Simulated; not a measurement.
# Li interstitial in Li₆MgBr₈: how the atoms around it move

A Li interstitial in Li₆MgBr₈, a crystal with space group Fm3̄m: charge state +1, in a supercell of 61 atoms. The atoms were relaxed with PBEsol.

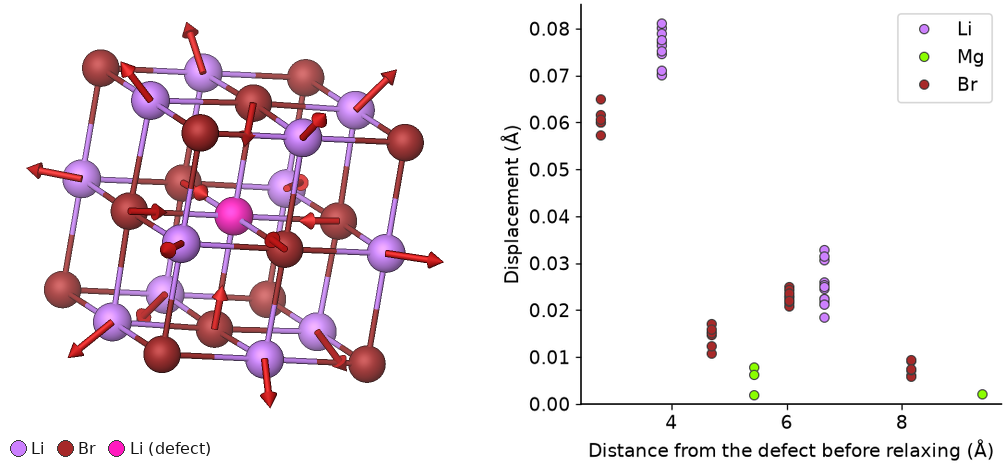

Left: the surroundings of the defect before relaxing, with arrows 18 times as long as the displacements. Right: how far each other atom moves.

The nearest neighbours of the Li atom are six Br. Their distance from it shrinks from 2.77 to 2.71 Å on average. The largest displacement of another atom is 0.08 Å; beyond 5.4 Å, half the shortest distance between a defect and its periodic image, no atom moves by more than 0.04 Å.

Cost of the run (relaxation of atoms, PBEsol, Li25Mg4Br32, 61 atoms, charge +1, k-mesh 1×1×1, cutoff 420 eV): 33 s of wall time on 4 threads of Intel Xeon 6975P-C (Granite Rapids), shared host.
